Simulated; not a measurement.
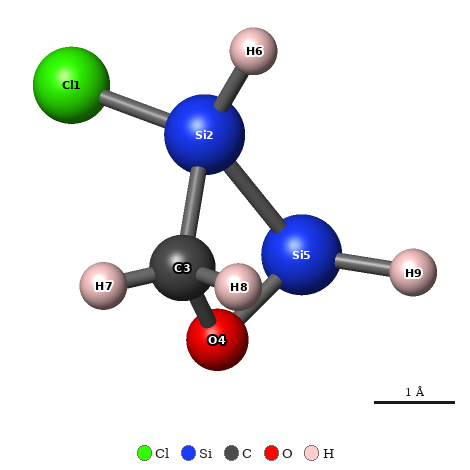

The structure as given in the input (ball-and-stick view, seen at a tilt; atoms are numbered from 1 in the order of the input). Bond lengths as drawn: Cl–Si 1.99 Å, C–H 1.07 to 1.15 Å, C–O 1.52 Å, C–Si 1.88 Å, H–Si 1.46 to 1.53 Å, O–Si 1.67 Å and Si–Si 2.20 Å.

**Geometry relaxation of CH5ClOSi2**

- system: CH5ClOSi2
- method: RKS PBE-D4/def2-SVP

The geometry: force-field start. Figures and captions count atoms from 1; the log counts them from 0 in places.

The input:
```yaml
crystal:
  periodic: [false, false, false]
  atoms:
    - {symbol: Cl, position_ang: [-2.659900, -0.229800, -0.649600]}
    - {symbol: Si, position_ang: [-1.046500, 0.091300, 0.476800]}
    - {symbol: C, position_ang: [0.298100, -1.162800, 0.062400]}
    - {symbol: O, position_ang: [1.052600, -0.372400, -0.989500]}
    - {symbol: Si, position_ang: [0.652400, 1.153100, -0.438300]}
    - {symbol: H, position_ang: [-1.375000, 0.229900, 1.926700]}
    - {symbol: H, position_ang: [-0.017900, -2.115800, -0.306700]}
    - {symbol: H, position_ang: [1.055600, -1.363100, 0.899700]}
    - {symbol: H, position_ang: [1.733500, 1.621500, 0.543400]}
    - {symbol: H, position_ang: [0.390400, 2.097000, -1.521900]}
basis:
  gaussian: {orbitals: def2-SVP}
hamiltonian: {xc: pbe, dispersion: d4}
relax: {f_tol: 0.03, max_steps: 200}
```

Run on 4 threads of Arm Neoverse V1, 23 GiB of memory available, shared host.

Launch command:
```bash
dft run in.yaml --threads 4 --pin off --events-out ev --progress --plain --max-ram 10444MiB
```

What the program printed:
```
Functional definition: PBE
  name "PBE"
  cite "Perdew, Burke & Ernzerhof, Phys. Rev. Lett. 77, 3865 (1996) doi:10.1103/PhysRevLett.77.3865"
  parent pbe
  parameter kappa = 0.804
  parameter beta = 0.06672455060314922
  exchange = pbe_x(kappa = kappa, mu = beta*pi^2/3)
  correlation = pbe_c(beta = beta)
1178 factors; their error is unknown
mean field evaluation 1: about -31409.4998 eV, gradient 5.2e1 eV
mean field evaluation 2: about -31368.9663 eV, gradient 1.4e2 eV
mean field evaluation 4: about -31415.3413 eV, gradient 1.5e1 eV
mean field evaluation 8: about -31415.7981 eV, gradient 1.5e-1 eV
mean field evaluation 16: about -31415.7079 eV, gradient 1.5e-4 eV
mean field -31415.70794708 eV, -1154.5059727234 hartree, gradient 5.4e-5 eV, S^2 0.000000; 0 other end points of the search recorded, 0 dependent functions left out
the calculation of the forces begins
reference -31415.70798304 eV, -1154.5059740450 hartree; 32, 32 occupied and 75, 75 virtual orbitals, 1178 factors
relax step   1: F+E_penalty+E_count = -31415.99609787 eV  Δ(F+E_penalty+E_count) = +0.000e0 eV  max|allowed force component| = 2.301e0 eV/Å  Δτ_max = 0.0000 Å  (28 SCF iters, accepted)
these checks for a lower state are left out or cut short: starts, cluster_reference, orbital_swaps, neighbouring_geometries, increment
1178 factors; their error is unknown
mean field -31416.13845519 eV, -1154.5217936047 hartree, gradient 1.6e-5 eV, S^2 0.000000; 0 other end points of the search recorded, 0 dependent functions left out
[... from here on the field's lines of each further geometry are left out, up to the last ...]
relax step   2: F+E_penalty+E_count = -31416.42021174 eV  Δ(F+E_penalty+E_count) = -4.241e-1 eV  max|allowed force component| = 9.734e-1 eV/Å  Δτ_max = 0.1947 Å  (28 SCF iters, accepted)
relax step   3: F+E_penalty+E_count = -31416.48977493 eV  Δ(F+E_penalty+E_count) = -6.956e-2 eV  max|allowed force component| = 3.739e-1 eV/Å  Δτ_max = 0.0968 Å  (29 SCF iters, accepted)
relax step   4: F+E_penalty+E_count = -31416.51368696 eV  Δ(F+E_penalty+E_count) = -2.391e-2 eV  max|allowed force component| = 2.694e-1 eV/Å  Δτ_max = 0.2000 Å  (34 SCF iters, accepted)
relax step   5: F+E_penalty+E_count = -31416.52870067 eV  Δ(F+E_penalty+E_count) = -1.501e-2 eV  max|allowed force component| = 2.550e-1 eV/Å  Δτ_max = 0.0815 Å  (29 SCF iters, accepted)
relax step   6: F+E_penalty+E_count = -31416.53501281 eV  Δ(F+E_penalty+E_count) = -6.312e-3 eV  max|allowed force component| = 1.584e-1 eV/Å  Δτ_max = 0.0476 Å  (28 SCF iters, accepted)
relax step   7: F+E_penalty+E_count = -31416.53991651 eV  Δ(F+E_penalty+E_count) = -4.904e-3 eV  max|allowed force component| = 1.243e-1 eV/Å  Δτ_max = 0.0570 Å  (30 SCF iters, accepted)
relax step   8: F+E_penalty+E_count = -31416.54353173 eV  Δ(F+E_penalty+E_count) = -3.615e-3 eV  max|allowed force component| = 1.239e-1 eV/Å  Δτ_max = 0.0710 Å  (29 SCF iters, accepted)
relax step   9: F+E_penalty+E_count = -31416.54606812 eV  Δ(F+E_penalty+E_count) = -2.536e-3 eV  max|allowed force component| = 2.247e-1 eV/Å  Δτ_max = 0.1120 Å  (29 SCF iters, accepted)
relax step  10: F+E_penalty+E_count = -31416.54788797 eV  Δ(F+E_penalty+E_count) = -1.820e-3 eV  max|allowed force component| = 1.655e-1 eV/Å  Δτ_max = 0.0230 Å  (30 SCF iters, accepted)
relax step  11: F+E_penalty+E_count = -31416.54992871 eV  Δ(F+E_penalty+E_count) = -2.041e-3 eV  max|allowed force component| = 4.792e-2 eV/Å  Δτ_max = 0.0388 Å  (29 SCF iters, accepted)
relax step  12: F+E_penalty+E_count = -31416.55101596 eV  Δ(F+E_penalty+E_count) = -1.087e-3 eV  max|allowed force component| = 2.884e-2 eV/Å  Δτ_max = 0.0455 Å  (29 SCF iters, accepted)
the calculation of the forces begins
reference -31416.27840997 eV, -1154.5269368482 hartree; 32, 32 occupied and 75, 75 virtual orbitals, 1178 factors
relax step  13: F+E_penalty+E_count = -31416.55138065 eV  Δ(F+E_penalty+E_count) = -3.647e-4 eV  max|allowed force component| = 2.896e-2 eV/Å  Δτ_max = 0.0381 Å  (29 SCF iters, accepted)
```

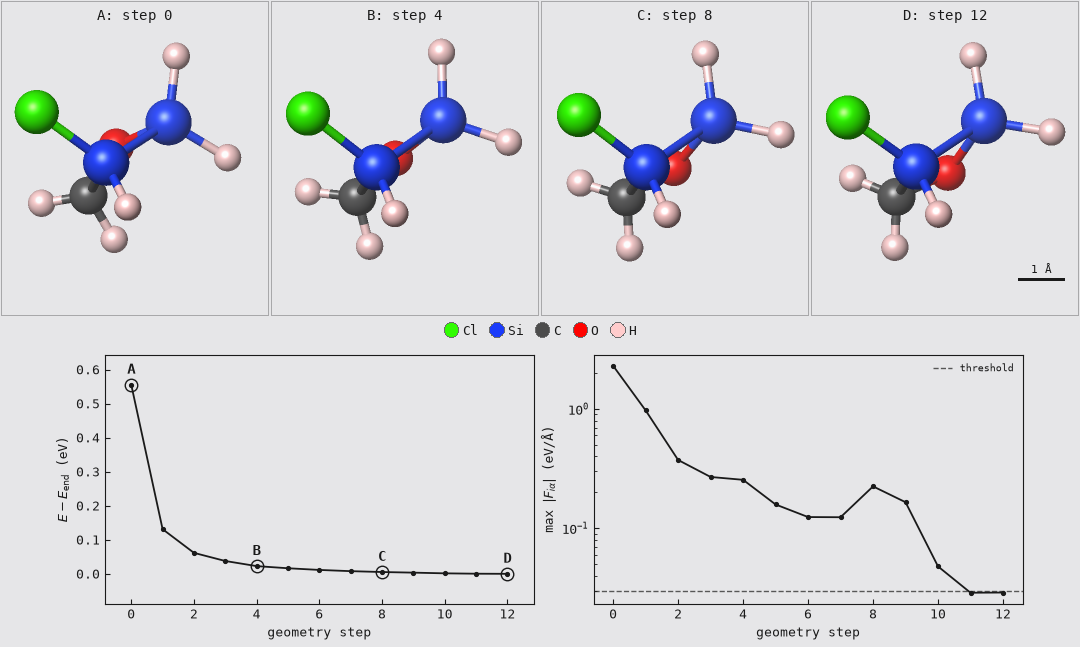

Frames of the relaxation (ball-and-stick view, seen at a tilt) above the curves, on which the letters mark them (the first geometry is step 0 here and step 1 in the log).

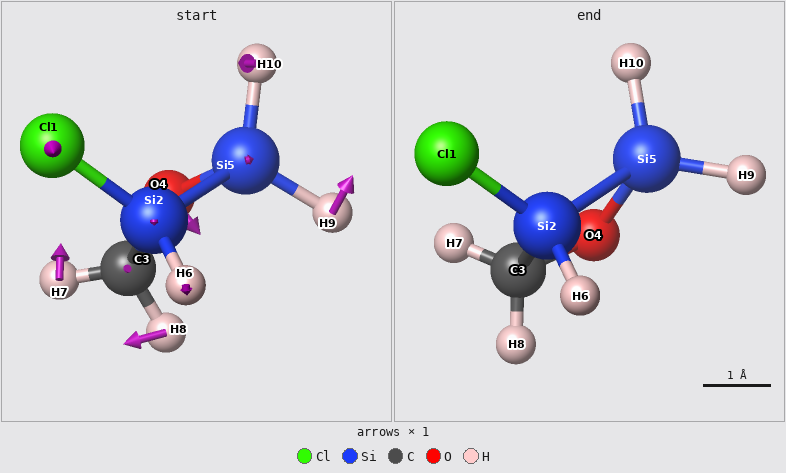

Before (left) and after (right) the relaxation, at one scale (ball-and-stick view, seen at a tilt). The pink arrows give the displacements, at true length. The largest move after the best rigid fit is that of O4, 0.76 Å. By element the largest moves are O 0.76 Å, H 0.69 Å, Cl 0.36 Å, Si 0.13 Å, C 0.08 Å. Among the contacts that change: Si2–Si5 2.203 → 2.346 Å, Cl1–Si2 1.994 → 2.090 Å, C3–O4 1.517 → 1.450 Å, Si2–C3 1.885 → 1.941 Å. Among the angles that change: C3–O4–Si5 97.3° → 107.5°, Si2–Si5–H9 115.2° → 123.0°, Cl1–Si2–C3 110.2° → 116.1°. After 12 geometry steps the energy has fallen by 0.555 eV. Largest force component: 2.3 eV/Å at the start, 0.029 eV/Å at the end. (Atoms are counted from 1 in the order of the input.)

```
1178 factors; their error is unknown
mean field -31416.27837407 eV, -1154.5269355286 hartree, gradient 2.4e-5 eV, S^2 0.000000; 1 other end points of the search recorded, 0 dependent functions left out
the calculation of the forces begins
reference -31416.27840997 eV, -1154.5269368482 hartree; 32, 32 occupied and 75, 75 virtual orbitals, 1178 factors
Total energy: -31416.55141656 eV, -1154.5369696552 hartree
Atom 0 at    -2.888883    -0.173687    -0.380025 Å, force     0.015486     0.003598     0.003332 eV/Å
Atom 1 at    -1.030532     0.045501     0.549833 Å, force     0.002836    -0.005396     0.010326 eV/Å
Atom 2 at     0.336625    -1.232532     0.036378 Å, force    -0.006348     0.010063    -0.018381 eV/Å
Atom 3 at     1.406033    -0.320617    -0.322328 Å, force    -0.023936    -0.028955     0.014367 eV/Å
Atom 4 at     0.727590     1.254175    -0.425280 Å, force    -0.015416     0.001276    -0.003207 eV/Å
Atom 5 at    -1.281807     0.141778     2.032049 Å, force     0.002630     0.003784    -0.011605 eV/Å
Atom 6 at     0.027104    -1.858928    -0.831765 Å, force     0.019293     0.009584     0.013321 eV/Å
Atom 7 at     0.675285    -1.916180     0.846643 Å, force     0.003044     0.015454    -0.015547 eV/Å
Atom 8 at     1.553431     2.256523     0.335576 Å, force     0.000373    -0.002680    -0.002326 eV/Å
Atom 9 at     0.558455     1.752868    -1.838079 Å, force     0.002039    -0.006727     0.009719 eV/Å
Dipole moment:    -0.009387     0.033278     0.139046 e Å
```

Trajectory as extended XYZ (Å, eV, eV/Å), 13 frames, from step=1 to step=13:
```
10
Properties=species:S:1:pos:R:3:forces:R:3 step=1 energy=-31415.99610
Cl   -2.6599   -0.2298   -0.6496   -1.5799  -0.2223  -0.9965
Si   -1.0465    0.0913    0.4768    0.2763  -0.0001   2.0379
C     0.2981   -1.1628    0.0624    2.3013   0.6525   0.4517
O     1.0526   -0.3724   -0.9895   -0.6166  -1.6670   0.2646
Si    0.6524    1.1531   -0.4383    1.2397   1.7002   0.0673
H    -1.3750    0.2299    1.9267   -0.2781  -0.1006   0.1806
H    -0.0179   -2.1158   -0.3067   -0.3080  -1.2234  -0.7766
H     1.0556   -1.3631    0.8997   -0.8500   0.0755  -0.4029
H     1.7335    1.6215    0.5434   -0.3588   0.1598  -0.2166
H     0.3904    2.0970   -1.5219    0.1742   0.6255  -0.6094
10
Properties=species:S:1:pos:R:3:forces:R:3 step=2 energy=-31416.42021
Cl   -2.7352   -0.2121   -0.6105   -0.1243   0.0035  -0.0212
Si   -1.0314    0.0724    0.5542   -0.4289  -0.0057   0.3052
C     0.3220   -1.1853    0.0740    0.9734   0.1226  -0.3156
O     1.0412   -0.3871   -0.9699   -0.3604  -0.9006   0.5461
Si    0.6739    1.1938   -0.4890    0.3498   0.9260   0.1331
H    -1.4450    0.1395    2.0000   -0.0223  -0.0064  -0.0094
H     0.0060   -2.1445   -0.3628   -0.1174  -0.2393  -0.1711
H     1.0167   -1.4160    0.9301   -0.2126   0.0628  -0.2303
H     1.6920    1.7306    0.5031   -0.0771   0.0381  -0.1143
H     0.5432    2.1576   -1.6263    0.0197  -0.0010  -0.1225
10
Properties=species:S:1:pos:R:3:forces:R:3 step=3 energy=-31416.48977
Cl   -2.7743   -0.2100   -0.5729    0.0668   0.0441   0.0496
Si   -1.0390    0.0608    0.5707   -0.2085  -0.0565  -0.0079
C     0.3291   -1.2038    0.0694    0.3201   0.0292  -0.3739
O     1.0672   -0.3878   -0.9047   -0.1208  -0.2307   0.2528
Si    0.6918    1.2267   -0.4809    0.0734   0.2591   0.0168
H    -1.4676    0.1192    2.0139    0.0246   0.0181  -0.0004
H     0.0080   -2.1478   -0.4246   -0.0493   0.0717   0.0727
H     0.9861   -1.4702    0.9317   -0.0452  -0.0468   0.0021
H     1.7029    1.8224    0.4746   -0.0369   0.0226  -0.0310
H     0.5792    2.1394   -1.6741   -0.0242  -0.1106   0.0192
10
Properties=species:S:1:pos:R:3:forces:R:3 step=4 energy=-31416.51369
Cl   -2.7993   -0.1849   -0.5070   -0.0130  -0.0342   0.0251
Si   -1.0286    0.0261    0.5847   -0.1122   0.2694  -0.2141
C     0.3485   -1.2139    0.0369    0.1243  -0.1835   0.1341
O     1.2095   -0.3683   -0.7655   -0.2097  -0.1054   0.1770
Si    0.6854    1.2372   -0.4629    0.1898   0.1608  -0.0368
H    -1.4150    0.1458    2.0358    0.0647  -0.0779  -0.0083
H    -0.0240   -2.0754   -0.5583    0.0372  -0.0101  -0.0318
H     0.8927   -1.6186    0.9245    0.0239  -0.0475  -0.0774
H     1.6137    1.9866    0.4636    0.0042   0.0197  -0.0038
H     0.6004    2.0143   -1.7489   -0.1092   0.0087   0.0360
10
Properties=species:S:1:pos:R:3:forces:R:3 step=5 energy=-31416.52870
Cl   -2.8054   -0.1664   -0.5160    0.0490   0.0171   0.0262
Si   -1.0260    0.0448    0.5656    0.0086   0.0211  -0.0174
C     0.3494   -1.2197    0.0440   -0.1553  -0.2550   0.2012
O     1.2395   -0.3727   -0.7098    0.0317   0.2356   0.0651
Si    0.7194    1.2506   -0.4471   -0.0215  -0.0741  -0.1444
H    -1.3987    0.1093    2.0245    0.0119   0.0040  -0.0204
H    -0.0303   -2.0611   -0.5827    0.1007   0.0785   0.0193
H     0.8601   -1.6644    0.9383   -0.0370   0.0479  -0.1784
H     1.6487    2.0479    0.4436   -0.0381  -0.0486  -0.0943
H     0.5267    1.9806   -1.7573    0.0499  -0.0264   0.1432
10
Properties=species:S:1:pos:R:3:forces:R:3 step=6 energy=-31416.53501
Cl   -2.8095   -0.1585   -0.5072    0.0188   0.0103   0.0229
Si   -1.0275    0.0434    0.5682    0.0324  -0.0286  -0.0386
C     0.3433   -1.2291    0.0482   -0.0044  -0.0730   0.0665
O     1.2623   -0.3646   -0.6688   -0.1203   0.0835   0.1466
Si    0.7113    1.2542   -0.4450    0.1135  -0.0905  -0.1035
H    -1.3888    0.1048    2.0296    0.0026   0.0126  -0.0149
H    -0.0217   -2.0527   -0.6100    0.0602   0.1012   0.0273
H     0.8374   -1.7016    0.9363   -0.0265   0.0744  -0.1584
H     1.6426    2.0817    0.4134   -0.0564  -0.0506  -0.0274
H     0.5340    1.9712   -1.7616   -0.0199  -0.0393   0.0795
10
Properties=species:S:1:pos:R:3:forces:R:3 step=7 energy=-31416.53992
Cl   -2.8115   -0.1443   -0.4951   -0.0189  -0.0100   0.0108
Si   -1.0233    0.0429    0.5690   -0.0049  -0.0035  -0.0495
C     0.3412   -1.2337    0.0487    0.0672  -0.1046   0.0224
O     1.2900   -0.3633   -0.6191   -0.0913   0.1243   0.0699
Si    0.7104    1.2501   -0.4468    0.1229  -0.0769   0.0185
H    -1.3754    0.1190    2.0314    0.0090  -0.0055  -0.0070
H    -0.0079   -2.0330   -0.6461   -0.0082   0.0795   0.0509
H     0.8173   -1.7376    0.9264   -0.0324   0.0487  -0.0922
H     1.6208    2.1045    0.4038   -0.0280  -0.0269  -0.0293
H     0.5217    1.9444   -1.7692   -0.0153  -0.0252   0.0056
10
Properties=species:S:1:pos:R:3:forces:R:3 step=8 energy=-31416.54353
Cl   -2.8217   -0.1409   -0.4776   -0.0146  -0.0104  -0.0005
Si   -1.0215    0.0435    0.5659   -0.0236   0.0059  -0.0167
C     0.3403   -1.2347    0.0484    0.1099  -0.0967  -0.0225
O     1.3249   -0.3556   -0.5577   -0.1239   0.0908   0.0728
Si    0.7163    1.2511   -0.4393    0.1108  -0.0747   0.0209
H    -1.3631    0.1187    2.0303    0.0153  -0.0032   0.0016
H    -0.0043   -1.9997   -0.6867   -0.0033   0.0730   0.0612
H     0.7880   -1.7789    0.9157   -0.0388   0.0428  -0.0799
H     1.6146    2.1425    0.3833   -0.0266  -0.0207  -0.0194
H     0.5099    1.9029   -1.7795   -0.0054  -0.0068  -0.0175
10
Properties=species:S:1:pos:R:3:forces:R:3 step=9 energy=-31416.54607
Cl   -2.8394   -0.1459   -0.4505   -0.0002  -0.0068   0.0248
Si   -1.0216    0.0446    0.5621   -0.0051   0.0223  -0.0178
C     0.3374   -1.2349    0.0457    0.1588  -0.1146  -0.0557
O     1.3736   -0.3432   -0.4576   -0.2247   0.0458   0.0872
Si    0.7225    1.2529   -0.4311    0.0875  -0.0819  -0.0044
H    -1.3233    0.1223    2.0351   -0.0133   0.0018  -0.0074
H    -0.0027   -1.9418   -0.7513    0.0559   0.1051   0.1122
H     0.7369   -1.8438    0.8946   -0.0521   0.0740  -0.1322
H     1.5876    2.2017    0.3613   -0.0202  -0.0312  -0.0297
H     0.5122    1.8369   -1.8053    0.0135  -0.0145   0.0229
10
Properties=species:S:1:pos:R:3:forces:R:3 step=10 energy=-31416.54789
Cl   -2.8487   -0.1555   -0.4318   -0.0007   0.0041  -0.0065
Si   -1.0215    0.0472    0.5608   -0.0497  -0.0215   0.0010
C     0.3373   -1.2336    0.0439    0.1224  -0.0741  -0.0451
O     1.3777   -0.3401   -0.4396   -0.1655   0.0836   0.0631
Si    0.7243    1.2546   -0.4302    0.1019  -0.0910  -0.0171
H    -1.3299    0.1234    2.0325    0.0247   0.0122   0.0019
H     0.0039   -1.9290   -0.7634    0.0180   0.0675   0.0792
H     0.7282   -1.8530    0.8865   -0.0331   0.0450  -0.0796
H     1.5892    2.2081    0.3542   -0.0179  -0.0161  -0.0100
H     0.5229    1.8270   -1.8099   -0.0001  -0.0097   0.0131
10
Properties=species:S:1:pos:R:3:forces:R:3 step=11 energy=-31416.54993
Cl   -2.8665   -0.1713   -0.4130    0.0117   0.0035   0.0144
Si   -1.0271    0.0425    0.5556   -0.0221   0.0286  -0.0159
C     0.3370   -1.2354    0.0388    0.0438   0.0251  -0.0123
O     1.3834   -0.3336   -0.4017   -0.0304   0.0345   0.0322
Si    0.7231    1.2534   -0.4268    0.0193  -0.0479  -0.0250
H    -1.3056    0.1527    2.0315   -0.0004  -0.0292  -0.0050
H     0.0167   -1.9067   -0.7885   -0.0378  -0.0103  -0.0141
H     0.7099   -1.8757    0.8679    0.0143  -0.0183   0.0251
H     1.5732    2.2181    0.3553    0.0022   0.0114   0.0098
H     0.5393    1.8050   -1.8161   -0.0006   0.0026  -0.0093
10
Properties=species:S:1:pos:R:3:forces:R:3 step=12 energy=-31416.55102
Cl   -2.8782   -0.1693   -0.3936    0.0087   0.0008   0.0081
Si   -1.0280    0.0460    0.5533   -0.0124  -0.0074  -0.0091
C     0.3370   -1.2329    0.0383   -0.0043   0.0288  -0.0106
O     1.3960   -0.3261   -0.3586   -0.0043  -0.0029   0.0108
Si    0.7256    1.2536   -0.4306   -0.0080  -0.0151   0.0196
H    -1.2911    0.1393    2.0337    0.0038   0.0067  -0.0136
H     0.0205   -1.8793   -0.8104   -0.0078  -0.0129  -0.0182
H     0.6907   -1.8969    0.8570    0.0152  -0.0081   0.0152
H     1.5552    2.2387    0.3478    0.0123   0.0119  -0.0065
H     0.5556    1.7757   -1.8339   -0.0032  -0.0018   0.0044
10
Properties=species:S:1:pos:R:3:forces:R:3 step=13 energy=-31416.55138
Cl   -2.8889   -0.1737   -0.3800    0.0155   0.0036   0.0033
Si   -1.0305    0.0455    0.5498    0.0028  -0.0054   0.0103
C     0.3366   -1.2325    0.0364   -0.0063   0.0101  -0.0184
O     1.4060   -0.3206   -0.3223   -0.0239  -0.0290   0.0144
Si    0.7276    1.2542   -0.4253   -0.0154   0.0013  -0.0032
H    -1.2818    0.1418    2.0320    0.0026   0.0038  -0.0116
H     0.0271   -1.8589   -0.8318    0.0193   0.0096   0.0133
H     0.6753   -1.9162    0.8466    0.0030   0.0155  -0.0155
H     1.5534    2.2565    0.3356    0.0004  -0.0027  -0.0023
H     0.5585    1.7529   -1.8381    0.0020  -0.0067   0.0097
```

Summary:

| quantity | value |
| --- | --- |
| outcome | converged |
| total energy | −31416.5514 eV |
| mean-field energy | −31416.2784 eV |
| dispersion energy | −0.2730 eV |
| SCF solution under orbital rotations | stable |
| largest force (length of the vector) at the end | 0.040 eV/Å |
| dipole moment | 0.69 D |
| wall time | 18 s (CPU time 64 s) |
| peak memory | 0.16 GiB |
